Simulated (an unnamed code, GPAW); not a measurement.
## TlSe (model structure): what the settings do to the optical spectrum

Settings are changed, step by step, from a base run on TlSe (model structure). The cell was made here by substitution or stacking, whether or not such a phase is known. The cell is first relaxed with the unnamed code.

Program: GPAW 26.7.0. Level of theory: DFT, RPBE, plane-wave PAW (GPAW data sets), scalar-relativistic, RPA, optical limit. Results are calculated unless marked as measured.

### Step 1. Set-up

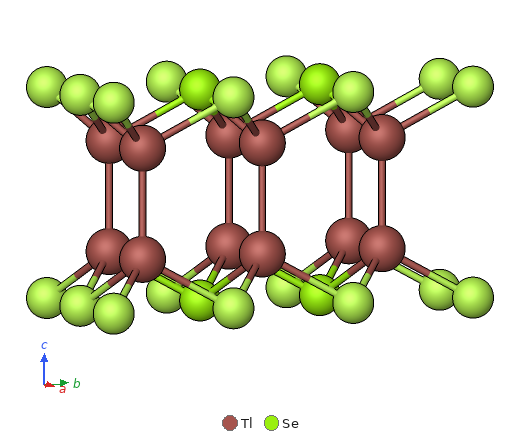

The cell as given, from the side, with the c axis up (thallium brown, selenium green). 1×2×1 cells are drawn. Some periodic images of atoms are drawn too.

The cell holds 4 atoms: 2 Tl and 2 Se. Its edges and angles: a = 4.089 Å, b = 4.089 Å, c = 34.524 Å, α = 90.0°, β = 90.0°, γ = 120.0°. All In replaced by Tl in a single layer of InSe. Vacuum lies along c. The height across the vacuum is the one that the program set for its solve, not the one typed.

### Step 2. Relaxation

Spectra hang on bond lengths, so the cell is first brought to its minimum.

This step: DFT, RPBE, plane-wave PAW, default files, scalar-relativistic, relaxation (unnamed code).

input.yaml

```yaml
crystal:
  lattice:
    - [4.0890384365, 0.0, 0.0]
    - [-2.0445192182, 3.541211163, 0.0]
    - [0.0, 0.0, 21.30730456]
  atoms:
    - { symbol: Tl, position: [0.0, 0.0, 0.56624279] }
    - { symbol: Tl, position: [0.0, 0.0, 0.43375721] }
    - { symbol: Se, position: [0.3333333333, 0.6666666667, 0.62582535] }
    - { symbol: Se, position: [0.3333333333, 0.6666666667, 0.37417465] }
  periodic: [true, true, false]
kpoints:
  mp_grid: { grid: [6, 6, 1] }
scf:
  occupations: { method: fermi_dirac, width: 0.05 }
hamiltonian:
  xc: rpbe
output:
  forces: true
  stress: true
relax:
  f_tol: 0.02
  max_steps: 50
  cell: {}
```

Run with:

```sh
$ dft run input.yaml --threads 1 --pin off --max-ram 4096MiB --backend cpu --events-out ev --progress --plain --runs-dir out
```

Numbers of over 12 decimals in the logs are rounded to 6 here.

The log of the run:

```text
[...]
cell:  # Å, volume = 563.8558 Å³
    - [4.342684, -3.065810296705585e-11, 0]
    - [-2.171342, 3.760874, 0]
    - [0, 0, 34.523996]
  atoms:
    - { symbol: Tl, position: [1.8164763037779302e-17, -3.700743415525171e-17, 0.351640] }
    - { symbol: Tl, position: [1.8842671120700815e-17, -3.700743415524618e-17, 0.265534] }
    - { symbol: Se, position: [0.333333, 0.666667, 0.388086] }
    - { symbol: Se, position: [0.333333, 0.666667, 0.229088] }
[key lines of the parts left out:]
SCF converged after 10 iterations
Free energy (F): -33869.358209 eV
Fermi energy:    -5.582771 eV
P = ½ c Tr σ = 0.0205 N/m
```

Elapsed: 46 s, on 1 thread of Arm Neoverse V2, shared host; peak memory 0.6 GiB.

With the open boundary the program solves in a cell lengthened to 34.5 Å along the normal; volumes below are of that cell.

Relaxation path:

```
step  energy less that of the first step (eV)  largest force component (eV/Å)  volume (Å³)
   1                                   0.0000                          0.7914       499.91
   2                                  -0.1834                          0.4651       517.94
   3                                  -0.2562                          0.0488       538.59
   4                                  -0.2763                          0.0181       558.66
   5                                  -0.2772                          0.0046       563.86
  6*                                  -0.2796                          0.0050       563.86
```

Relaxation steps marked * repeat the geometry before them on a plane-wave basis chosen anew for their cell, so energy and pressure can jump there.

Forces are held to the 12 operations that the run works with; a distortion that breaks them can't arise in this run.

```
cell as run  before  after  change
      a (Å)   4.089  4.343  +6.2 %
      b (Å)   4.089  4.343  +6.2 %
```

The atoms that moved most (Å, along periodic axes as changes of fractional coordinates times the final cell, across vacuum about the mean position):

```
atom     dx     dy      dz  length
 Tl2  0.000  0.000  -0.075   0.075
 Tl1  0.000  0.000   0.075   0.075
 Se3  0.000  0.000   0.064   0.064
 Se4  0.000  0.000  -0.064   0.064
```

Final coordinates:

```xyz
4
Lattice="4.3427 0.0000 0.0000 -2.1713 3.7609 0.0000 0.0000 0.0000 34.5240" Properties=species:S:1:pos:R:3
Tl    0.0000    0.0000   12.1400
Tl    0.0000    0.0000    9.1673
Se    0.0000    2.5072   13.3983
Se    0.0000    2.5072    7.9090
```

The relaxation ends with a largest force component of 0.005 eV/Å.

### Step 3. Ground state

First the ground state: is it a metal or has it a gap?

This step: DFT, RPBE, plane-wave PAW (GPAW data sets), scalar-relativistic, ground state (GPAW 26.7.0).

The cell differs from the one that the last finished run ended in (c 34.524 → 21.307 Å).

gs.py

```python
from ase import Atoms
from ase.dft.bandgap import bandgap
from gpaw import GPAW, PW, FermiDirac

atoms = Atoms(['Tl', 'Tl', 'Se', 'Se'],
              cell=[[4.342683596892, -0.000000000029, 0.000000000000],
                    [-2.171341798421, 3.760874315521, 0.000000000000],
                    [0.000000000000, 0.000000000000, 21.307304560000]],
              scaled_positions=[[0.000000000000, 1.000000000000, 0.569758188100],
                                [0.000000000000, 1.000000000000, 0.430241811900],
                                [0.333333333333, 0.666666666667, 0.628810907700],
                                [0.333333333333, 0.666666666667, 0.371189092300]],
              pbc=[True, True, False])
atoms.calc = GPAW(mode=PW(400), xc='RPBE', kpts={'size': (6, 6, 1), 'gamma': True},
                  occupations=FermiDirac(0.05), maxiter=150, txt='gs.txt')
print('energy (eV)', atoms.get_potential_energy())
print('Fermi level (eV)', atoms.calc.get_fermi_level())
print('valence electrons', atoms.calc.get_number_of_electrons())
print('gap (eV)', bandgap(atoms.calc, output=None)[0])
print('direct gap (eV)', bandgap(atoms.calc, direct=True, output=None)[0])
atoms.calc.write('gs.gpw')
```

Run with:

```sh
$ OMP_NUM_THREADS=1 python gs.py
```

The log of the run:

```text
__  _  _
 | _ |_)|_||  |
 |__||  | ||/\| - 26.7.0

Versions:
  Python: 3.12.14
  ASE:    3.29.0
  Numpy:  2.5.5
  Scipy:  1.18.1
  Libxc:  7.0.0

Input parameters:
  mode=PW(ecut=400.0),
  kpts=MonkhorstPack(size=(6, 6, 1), gamma=True),
  maxiter=150,
  occupations=Occupations(name='fermi-dirac', width=0.05, fixmagmom=False),
  xc=XC(name='RPBE')

Diagonalizing LCAO Hamiltonian
Converting LCAO to pw mode

[...]
|         24 |         3.598 |     0.000 |
|         25 |         3.598 |     0.000 |

Gap: 0.342 eV
Transition (v -> c):
  (s=0, k=1, n=18, [0.17, 0.00, 0.00]) -> (s=0, k=0, n=19, [0.00, 0.00, 0.00])
Direct/indirect transitions are different
Direct gap: 0.431 eV
Transition at: (s=0, k=0, n=18, [0.00, 0.00, 0.00])
vacuum-level: 3.610  # V

--- standard output ---
energy (eV) -11.282505
Fermi level (eV) -1.972846
valence electrons 38.0
gap (eV) 0.341802
direct gap (eV) 0.431450
[key lines of the parts left out:]
Converged in 10 steps
Free energy:     -11.283488
dipole moment: (-19.759001, -29.742949, 0.000174)  # |e|*Ang
```

This step gave:

| Property | Result |
| --- | --- |
| energy | -11.28 eV |
| Fermi energy | -1.973 eV |
| gap on the k-mesh | 0.3418 eV |
| direct gap on the mesh | 0.4315 eV |
| electrons | 38 |

There is a gap, 0.34 eV on this mesh (points off the mesh can give less), so no carriers' term is needed.

### Step 4. Bands for the response

The response needs many more empty bands than the density does.

This step: DFT, RPBE, plane-wave PAW (GPAW data sets), scalar-relativistic, bands at fixed density (GPAW 26.7.0).

nscf.py

```python
from ase.dft.bandgap import bandgap
from gpaw import GPAW, FermiDirac

calc = GPAW('gs.gpw').fixed_density(kpts={'size': (18, 18, 1), 'gamma': True}, nbands=78, convergence={'bands': 72},
                                    occupations=FermiDirac(0.001), txt='nscf.txt')
print('gap (eV)', bandgap(calc, output=None)[0])
print('direct gap (eV)', bandgap(calc, direct=True, output=None)[0])
print('top band over the Fermi level (eV)', min(calc.get_eigenvalues(kpt=k)[71] for k in range(len(calc.get_ibz_k_points()))) - calc.get_fermi_level())
calc.write('full.gpw', mode='all')
```

Run with:

```sh
$ OMP_NUM_THREADS=1 python nscf.py
```

The log of the run:

```text
Diagonalizing LCAO Hamiltonian
Converting LCAO to pw mode
convergence criteria:
- Maximum integral of absolute [eigenst]ate change: 4e-08 eV^2 / valence electron
maximum number of iterations: 150

SCF iterations
|iter     |      energy | eigst |  dens |
|iter:   1||             | +3.44 |       |
|iter:   2||             | +2.12 |       |
|iter:   3||             | +1.30 |       |
[...]
|iter:  20||             | -7.00 |       |
|iter:  21||             | -7.39 |       |
|iter:  22||             | -7.65c|       |
SCF steps: 22
  __  _  _
 | _ |_)|_||  |
 |__||  | ||/\| - 26.7.0

Versions:
  Python: 3.12.14
  ASE:    3.29.0
  Numpy:  2.5.5
  Scipy:  1.18.1
  Libxc:  7.0.0

Input parameters:
  mode=PW(ecut=400.0),
  convergence={'bands': 72},
  gpts=array([ 21,  21, 100]),
  kpts=MonkhorstPack(size=(18, 18, 1), gamma=True),
  maxiter=150,
  nbands=78,
  occupations=Occupations(name='fermi-dirac', width=0.001, fixmagmom=False),
  parallel={},
  xc=XC(name='RPBE')

--- standard output ---
gap (eV) 0.328329
direct gap (eV) 0.431450
top band over the Fermi level (eV) 17.342152
```

Read-outs, printed or worked out from the files:

```
gap on the k-mesh : 0.3283 eV
```

### Step 5. Dielectric function, RPA

Local fields let the induced charge screen the field inside the cell, which as a rule lowers ε, most along directions where the density is uneven.

This step: DFT, RPBE, plane-wave PAW (GPAW data sets), scalar-relativistic, RPA, optical limit (GPAW 26.7.0).

df.py

```python
from gpaw.response.df import DielectricFunction

df = DielectricFunction('full.gpw', frequencies={'type': 'nonlinear', 'domega0': 0.03, 'omega2': 8},
                        ecut=50,
                        eta=0.2,
                        nbands=72,
                        truncation='2D',
                        txt='df.txt')
for direction in ['x', 'z']:
    df.get_polarizability(xc='RPA', direction=direction, filename=f'df_{direction}.csv')
```

Run with:

```sh
$ OMP_NUM_THREADS=1 python df.py
```

The log of the run:

```text
Using integrator: PointIntegrator
NonLinearFrequencyDescriptor(from 0.000 to 31.899 eV, 402 points)
Nonperiodic BCs:  [False False  True]
Using integrator: PointIntegrator
NonLinearFrequencyDescriptor(from 0.000 to 31.899 eV, 402 points)
Nonperiodic BCs:  [False False  True]

Calculating chi0 body with:
    Ground state adapter containing:
    Number of spins: 1
    Number of kpoints: 324
    Number of irreducible kpoints: 37
    Number of completely occupied states: 19
    Number of partially occupied states: 19

    Linear response parametrization:
    q_c: [0.0, 0.0, 0.0]
[...]
Calculating chi0 optical extensions with:
    Ground state adapter containing:
    Number of spins: 1
    Number of kpoints: 324
    Number of irreducible kpoints: 37
    Number of completely occupied states: 19
    Number of partially occupied states: 19

    Linear response parametrization:
    Number of frequency points: 402
    Planewave cutoff: 50.0
    Number of bands: 72
    Number of planewaves: 295
    Broadening (eta): 0.2
Integrating chi0 head and wings.

Symmetries of q_c:
    Direct symmetries (Uq -> q): 12
    Indirect symmetries (TUq -> q): 12
In total 24 allowed symmetries.

37 groups of equivalent kpoints. 88.580247% reduction.

Integral kind: spectral function wings
```

This step gave:

* static polarisability along x: 5.861 Å
* strongest absorbance peak: 5.889 eV
* peak absorbance: 12.83 %

The absorbance of the free sheet, E ∥ x has structure finer than the step of the table below, so its rows give means over 1 eV, whole bins alone (the curve runs from 0 to 17.3 eV). Peaks (eV: height): 2.7: 11.4, 4.0: 12.0, 5.9: 12.8, 15.7: 5.27.

Values under the direct gap are tails of Lorentzian lines. Absorbance of the free sheet, E ∥ x against photon energy; means over each step:

```
photon energy (eV)  absorbance of the free sheet, E ∥ x (%)
                 1                                     1.27
                 2                                     5.06
                 3                                     9.02
                 4                                     9.64
                 5                                     10.0
                 6                                     11.9
                 7                                     9.57
                 8                                     5.57
                 9                                     5.29
                10                                     5.16
                11                                     4.43
                12                                     4.51
                13                                     3.09
                14                                     3.51
                15                                     4.23
                16                                     4.40
```

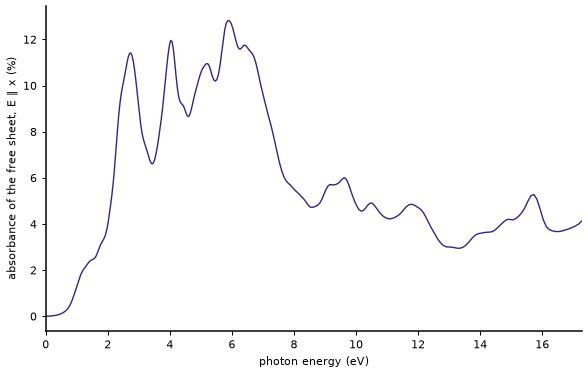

Absorbance of the free sheet, E ∥ x, plotted against photon energy.

### Step 6. Local-field cutoff, 130 eV

The size of the dielectric matrix is changed.

df.py

```python
from gpaw.response.df import DielectricFunction

df = DielectricFunction('full.gpw', frequencies={'type': 'nonlinear', 'domega0': 0.03, 'omega2': 8},
                        ecut=130,
                        eta=0.2,
                        nbands=72,
                        truncation='2D',
                        txt='df.txt')
for direction in ['z']:
    df.get_polarizability(xc='RPA', direction=direction, filename=f'df_{direction}.csv')
```

Run with:

```sh
$ OMP_NUM_THREADS=1 python df.py
```

The log of the run:

```text
Using integrator: PointIntegrator
NonLinearFrequencyDescriptor(from 0.000 to 31.899 eV, 402 points)
Nonperiodic BCs:  [False False  True]
Using integrator: PointIntegrator
NonLinearFrequencyDescriptor(from 0.000 to 31.899 eV, 402 points)
Nonperiodic BCs:  [False False  True]

Calculating chi0 body with:
    Ground state adapter containing:
    Number of spins: 1
    Number of kpoints: 324
    Number of irreducible kpoints: 37
    Number of completely occupied states: 19
    Number of partially occupied states: 19

    Linear response parametrization:
    q_c: [0.0, 0.0, 0.0]
    Number of frequency points: 402
    Planewave cutoff: 130.0
    Number of bands: 72
    Number of planewaves: 1125
    Broadening (eta): 0.2

Integrating chi0 body.

Symmetries of q_c:
    Direct symmetries (Uq -> q): 12
    Indirect symmetries (TUq -> q): 12
In total 24 allowed symmetries.

37 groups of equivalent kpoints. 88.580247% reduction.

Integral kind: spectral function
```

The run ended with an error.

### Step 7. Tetrahedron sum

Tetrahedron integration interpolates energies linearly between mesh points.

df.py

```python
from gpaw.response.df import DielectricFunction

df = DielectricFunction('full.gpw', frequencies={'type': 'nonlinear', 'domega0': 0.03, 'omega2': 8},
                        ecut=50,
                        eta=0.2,
                        nbands=72,
                        truncation='2D',
                        integrationmode='tetrahedron integration',
                        txt='df.txt')
for direction in ['x']:
    df.get_polarizability(xc='RPA', direction=direction, filename=f'df_{direction}.csv')
```

Run with:

```sh
$ OMP_NUM_THREADS=1 python df.py
```

The log of the run:

```text
Using integrator: TetrahedronIntegrator
NonLinearFrequencyDescriptor(from 0.000 to 31.899 eV, 402 points)
Nonperiodic BCs:  [False False  True]
Using integrator: TetrahedronIntegrator
NonLinearFrequencyDescriptor(from 0.000 to 31.899 eV, 402 points)
Nonperiodic BCs:  [False False  True]

Calculating chi0 body with:
    Ground state adapter containing:
    Number of spins: 1
    Number of kpoints: 324
    Number of irreducible kpoints: 37
    Number of completely occupied states: 19
    Number of partially occupied states: 19

    Linear response parametrization:
[...]
37 groups of equivalent kpoints. 88.580247% reduction.

Calculating chi0 optical extensions with:
    Ground state adapter containing:
    Number of spins: 1
    Number of kpoints: 324
    Number of irreducible kpoints: 37
    Number of completely occupied states: 19
    Number of partially occupied states: 19

    Linear response parametrization:
    Number of frequency points: 402
    Planewave cutoff: 50.0
    Number of bands: 72
    Number of planewaves: 295
    Broadening (eta): 0.2
Integrating chi0 head and wings.

Symmetries of q_c:
    Direct symmetries (Uq -> q): 12
    Indirect symmetries (TUq -> q): 12
In total 24 allowed symmetries.

37 groups of equivalent kpoints. 88.580247% reduction.
```

This step gave:

```
static polarisability along x : 3.563 Å
strongest absorbance peak     : 6.473 eV
peak absorbance               : 11.59 %
```

The tetrahedron sum gives smoother curves; where it departs from the point sum, at least one of the two isn't converged on this mesh.

The absorbance of the free sheet has structure finer than the step of the table below, so its rows give means over 1 eV, whole bins alone (the curve runs from 0 to 17.3 eV). Peaks (eV: height): base run 2.7: 11.4, 4.0: 12.0, 5.9: 12.8, 15.7: 5.27; tetrahedron sum 2.8: 11.3, 5.1: 10.9, 6.5: 11.6, 9.3: 6.19, 15.7: 5.11.

The runs together. Table of absorbance of the free sheet by photon energy; means over each step:

```
photon energy (eV)  base run (%)  tetrahedron sum (%)
                 1          1.27                0.123
                 2          5.06                 2.43
                 3          9.02                 8.34
                 4          9.64                 6.64
                 5          10.0                 9.59
                 6          11.9                 10.2
                 7          9.57                 8.80
                 8          5.57                 4.89
                 9          5.29                 5.28
                10          5.16                 4.67
                11          4.43                 3.73
                12          4.51                 3.81
                13          3.09                 2.80
                14          3.51                 3.13
                15          4.23                 3.99
                16          4.40                 4.10
```

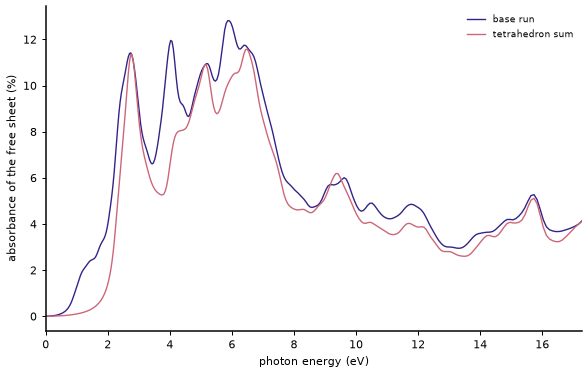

Absorbance of the free sheet against photon energy.

The static polarisability goes from 5.86 to 3.56 Å and the strongest peak goes from 5.89 to 6.47 eV.

[end of part 1 of 2]

[Machine, clock and banner lines and Python warnings are left out of the logs.]

[Logs are printed without paths, hosts, clocks, repeated set-up lines and the standing remarks that a program may print on its own settings, such as how far it seeks lower states.]

[Hosts, paths, dates, database ids (printed as entryN), source tags and the programs' standing remarks are cut or masked in the printed files.]
